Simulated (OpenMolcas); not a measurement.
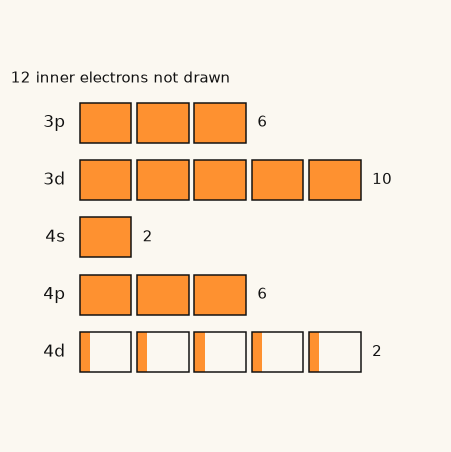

**Figure 1.** The outer shells of the leading configuration of the lowest level: a box for each of the 2l + 1 orbitals, shaded by the share of the shell that is filled, with the electron count at the right.

## Multiconfigurational calculation for Mo⁴⁺

- system: Mo⁴⁺.
- method: state-averaged XMS-CASPT2, IPEA shift 0.2, sigma1 shift 0.4 hartree, closed shells 4s 4p correlated, active space 2 electrons in the shell 4d, basis ANO-RCC-VTZP, DKH3 scalar Hamiltonian, spin-orbit coupling by RASSI with atomic mean-field integrals (OpenMolcas)

Input:
```
&GATEWAY
Coord
1

Mo 0.0 0.0 0.0
Basis=ANO-RCC-VTZP
Group=XYZ
NoMove
AngMom=0.0 0.0 0.0
AMFI
&SEWARD
Relativistic=R03O02
&RASSCF
FileOrb=start.orb
Symmetry=1
Spin=3
nActEl=2 0 0
Inactive=9 9
Ras2=5 0
CIRoot=10 10 1
SDav=10
CIMx=300
Iter=120 100
PrWF=0.3
OrbListing=Nothing
MaxOrb=0
Atom
>>> COPY $Project.JobIph JOB001
&RASSCF
FileOrb=start.orb
Symmetry=1
Spin=1
nActEl=2 0 0
Inactive=9 9
Ras2=5 0
CIRoot=14 14 1
SDav=15
CIMx=300
Iter=120 100
PrWF=0.3
OrbListing=Nothing
MaxOrb=0
Atom
>>> COPY $Project.JobIph JOB002
&RASSI
NrOfJobIphs=2 10 14
1 2 3 4 5 6 7 8 9 10
1 2 3 4 5 6 7 8 9 10 11 12 13 14
IphNames
JOB001
JOB002
EJob
SpinOrbit
DIPRint=1.0
SOCoupling=1000.0
Subsets=2
MEES
Property=10
'ANGMOM' 1 'ANGMOM' 2 'ANGMOM' 3 'MLTPL  1' 1 'MLTPL  1' 2 'MLTPL  1' 3
'AMFI' 1 'AMFI' 2 'AMFI' 3 'MLTPL  2' 6
SOProperty=3
'ANGMOM' 1 'ANGMOM' 2 'ANGMOM' 3
>>> COPY JOB001 $Project.JobIph
&CASPT2
XMultistate=10 1 2 3 4 5 6 7 8 9 10
Frozen=8 6
IPEA=0.2
Sig1=0.4
MaxIter=60
WThr=0.0 0.3 0.05
PrWF=0.5
NoMix
>>> COPY JOB002 $Project.JobIph
&CASPT2
XMultistate=14 1 2 3 4 5 6 7 8 9 10 11 12 13 14
Frozen=8 6
IPEA=0.2
Sig1=0.4
MaxIter=60
WThr=0.0 0.3 0.05
PrWF=0.5
NoMix
```

The file start.orb holds starting orbitals from an earlier step. A driver script formed the levels outside the program, from RASSI's spin-orbit matrix and the CASPT2 energies (for multi-state variants, the effective Hamiltonian), averaged over the components of each term or state. The log and the time are those of the CASPT2 step.

Command:
```bash
OMP_NUM_THREADS=1 MOLCAS_MEM=2252 MOLCAS_PROJECT=a pymolcas a.inp > a.log  # once for each step of the input, in one work folder
```

The program's output (extracts):
```
--- CASPT2 ---
Orbital specifications:
      -----------------------

      Symmetry species                           1   2
                                                ag  au
      Frozen orbitals                            8   6
      Inactive orbitals                          1   3
      Active orbitals                            5   0
      Secondary orbitals                        22  23
      Deleted orbitals                           0   0
      Number of basis functions                 36  32
Type of calculation                        XMS-CASPT2
      Fock operator                              state-average
      IPEA shift                                 0.20
      Real shift                                 0.00
      Imaginary shift                            0.00
      Sigma^1 regularizer                        0.40
      The input orbitals will be transformed to quasi-canonical
      The input states will be rotated to diagonalize the Fock operator
Reference energy:       -4043.0925367260
      E2 (Non-variational):      -0.2718255406
      Shift correction:          -0.0000240113
      E2 (Variational):          -0.2718495520
      Total energy:           -4043.3643862779
      Residual norm:              0.0000008359
      Reference weight:           0.95138
      Contributions to the CASPT2 correlation energy
      Active & Virtual Only:         -0.0060220440
      One Inactive Excited:          -0.1008399078
      Two Inactive Excited:          -0.1649635889
Reference energy:       -4043.0925367260
      E2 (Non-variational):      -0.2746857554
      Shift correction:          -0.0000286258
      E2 (Variational):          -0.2747143813
      Total energy:           -4043.3672511073
      Residual norm:              0.0000009002
      Reference weight:           0.95064
      Contributions to the CASPT2 correlation energy
      Active & Virtual Only:         -0.0080199989
      One Inactive Excited:          -0.1004867658
      Two Inactive Excited:          -0.1661789907
::    XMS-CASPT2 Root  1     Total energy:  -4043.36410829
::    XMS-CASPT2 Root  2     Total energy:  -4043.36392834
::    XMS-CASPT2 Root  3     Total energy:  -4043.36386738
::    XMS-CASPT2 Root  4     Total energy:  -4043.36364877
::    XMS-CASPT2 Root  5     Total energy:  -4043.36328287
::    XMS-CASPT2 Root  6     Total energy:  -4043.36292293
::    XMS-CASPT2 Root  7     Total energy:  -4043.36262982
::    XMS-CASPT2 Root  8     Total energy:  -4043.31589221
::    XMS-CASPT2 Root  9     Total energy:  -4043.31527164
::    XMS-CASPT2 Root 10     Total energy:  -4043.31456739
--- CASPT2 ---
Orbital specifications:
      -----------------------

      Symmetry species                           1   2
                                                ag  au
      Frozen orbitals                            8   6
      Inactive orbitals                          1   3
      Active orbitals                            5   0
      Secondary orbitals                        22  23
      Deleted orbitals                           0   0
      Number of basis functions                 36  32
Type of calculation                        XMS-CASPT2
      Fock operator                              state-average
      IPEA shift                                 0.20
      Real shift                                 0.00
      Imaginary shift                            0.00
      Sigma^1 regularizer                        0.40
      The input orbitals will be transformed to quasi-canonical
      The input states will be rotated to diagonalize the Fock operator
Reference energy:       -4043.0410157603
      E2 (Non-variational):      -0.2812580918
      Shift correction:          -0.0001943201
      E2 (Variational):          -0.2814524118
      Total energy:           -4043.3224681721
      Residual norm:              0.0000008864
      Reference weight:           0.94829
      Contributions to the CASPT2 correlation energy
      Active & Virtual Only:         -0.0130347684
      One Inactive Excited:          -0.1011306602
      Two Inactive Excited:          -0.1670926632
Reference energy:       -4043.0410157603
      E2 (Non-variational):      -0.2816383458
      Shift correction:          -0.0001577266
      E2 (Variational):          -0.2817960724
      Total energy:           -4043.3228118327
      Residual norm:              0.0000008411
      Reference weight:           0.94832
      Contributions to the CASPT2 correlation energy
      Active & Virtual Only:         -0.0125009169
      One Inactive Excited:          -0.1024984785
      Two Inactive Excited:          -0.1666389503
::    XMS-CASPT2 Root  1     Total energy:  -4043.32356392
::    XMS-CASPT2 Root  2     Total energy:  -4043.32321567
::    XMS-CASPT2 Root  3     Total energy:  -4043.32292862
::    XMS-CASPT2 Root  4     Total energy:  -4043.32239691
::    XMS-CASPT2 Root  5     Total energy:  -4043.32165769
::    XMS-CASPT2 Root  6     Total energy:  -4043.29617007
::    XMS-CASPT2 Root  7     Total energy:  -4043.29612760
::    XMS-CASPT2 Root  8     Total energy:  -4043.29584528
::    XMS-CASPT2 Root  9     Total energy:  -4043.29564411
::    XMS-CASPT2 Root 10     Total energy:  -4043.29544159
::    XMS-CASPT2 Root 11     Total energy:  -4043.29488464
::    XMS-CASPT2 Root 12     Total energy:  -4043.29467698
::    XMS-CASPT2 Root 13     Total energy:  -4043.29415199
::    XMS-CASPT2 Root 14     Total energy:  -4043.29388177
```

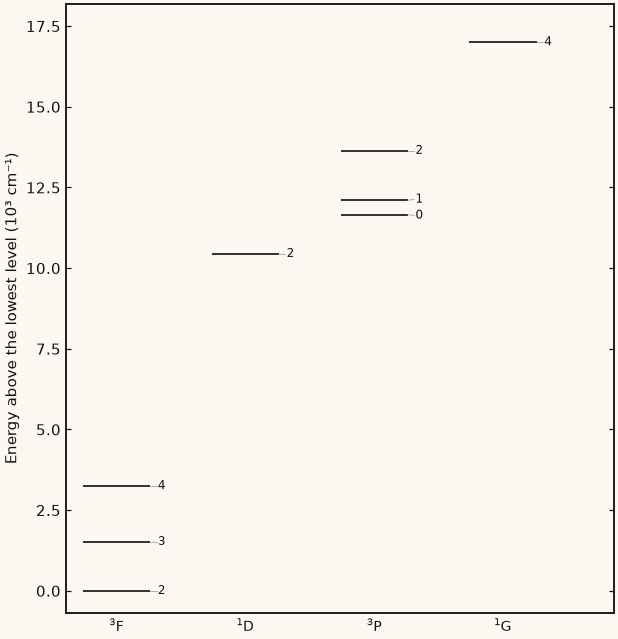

**Figure 2.** Level diagram of Mo V (Mo⁴⁺). The lowest level is 4d² ³F₂. The first excited level, 4d² ³F₃, lies at 1,520 cm⁻¹. The ground term spreads over 3,250 cm⁻¹ in the order J = 2, 3, 4, a normal multiplet. All levels drawn have even parity, so no electric dipole line joins them. The leading LS term holds 95 % of a level on average, 98 % of the ground level. The ground level has g = 0.671. Spin-orbit coupling puts the ground level 1,970 cm⁻¹ below the lowest spin-free term.

| Configuration | Level | E (cm⁻¹) | Landé g |
| --- | --- | --- | --- |
| 4d² | ³F₂ | 0 | 0.671 |
| 4d² | ³F₃ | 1,518 | 1.084 |
| 4d² | ³F₄ | 3,250 | 1.250 |
| 4d² | ¹D₂ | 10,450 | 1.096 |
| 4d² | ³P₀ | 11,660 | – |
| 4d² | ³P₁ | 12,100 | 1.501 |
| 4d² | ³P₂ | 13,640 | 1.400 |
| 4d² | ¹G₄ | 17,000 | 1.001 |

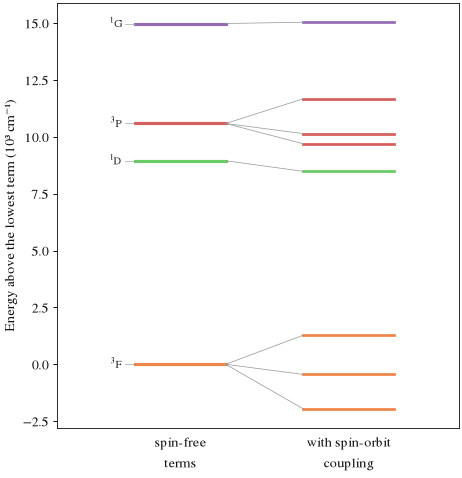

**Figure 3.** Terms of Mo⁴⁺ (molybdenum, Z = 42) without and with spin-orbit coupling; the J values are left off. ³F (at 0) splits over 3,250 cm⁻¹ into J = 2, 3, 4 from the bottom up (normal); ¹D (at 8,950 cm⁻¹) gives the one level J = 2; ³P (at 10,600 cm⁻¹) splits over 1,980 cm⁻¹ into J = 0, 1, 2 from the bottom up (normal); ¹G (at 15,000 cm⁻¹) gives the one level J = 4. The ground level lies 1,970 cm⁻¹ below the lowest term.

Results in brief:

```
                                 quantity                                                     value
                                  outcome  converged; degenerate states are split by up to 492 cm⁻¹
                             lowest level                                                   4d² ³F₂
                      first excited level                     4d² ³F₃, 1,518 cm⁻¹ (measured: 1,578)
      energy of the lowest spin-free term                                       −4043.36348 hartree
    energy of the lowest spin-orbit level                                       −4043.37244 hartree
                CASPT2 correlation energy                                           −0.2709 hartree
largest spread among components of a term                                                491.9 cm⁻¹
                  lowest reference weight                                                     0.948
                                 hardware                                 1 CPU thread, shared host
                                wall time                                                     2.6 s
```

Notes:

The components of ¹G, which symmetry makes degenerate, are split by 492 cm⁻¹ in CASPT2, and those of 3 more by over 50 cm⁻¹. This is an artefact; the levels of such states rest on averages and are uncertain by about as much. Caveats: only configurations of the active space are included; spin-free states above about 43,000 cm⁻¹ are left out of the spin-orbit step.

Timing: the OpenMolcas run behind this took 2.6 s of wall time on one thread (processor not recorded).
